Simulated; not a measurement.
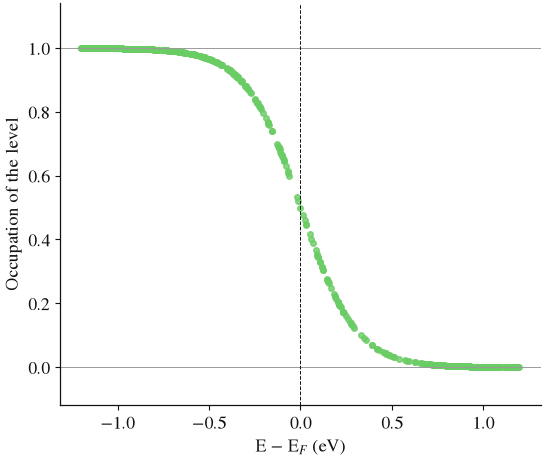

Occupations of the one-electron levels of the k mesh against their energy, from a run on MnCo, space group Pm-3m, 2 atoms in the cell, with the program.

Name the smearing function and its width.

Answer. Fermi-Dirac smearing with a width of 0.15 eV. The occupations stay between 0 and 1 and have long exponential tails; the slope at the Fermi level is 1/(4 × width).

Timing: the run behind this (2 atoms in its input) took 10 s of wall time on one thread of Arm Neoverse V2. The host was shared with other jobs. The program was a development build.
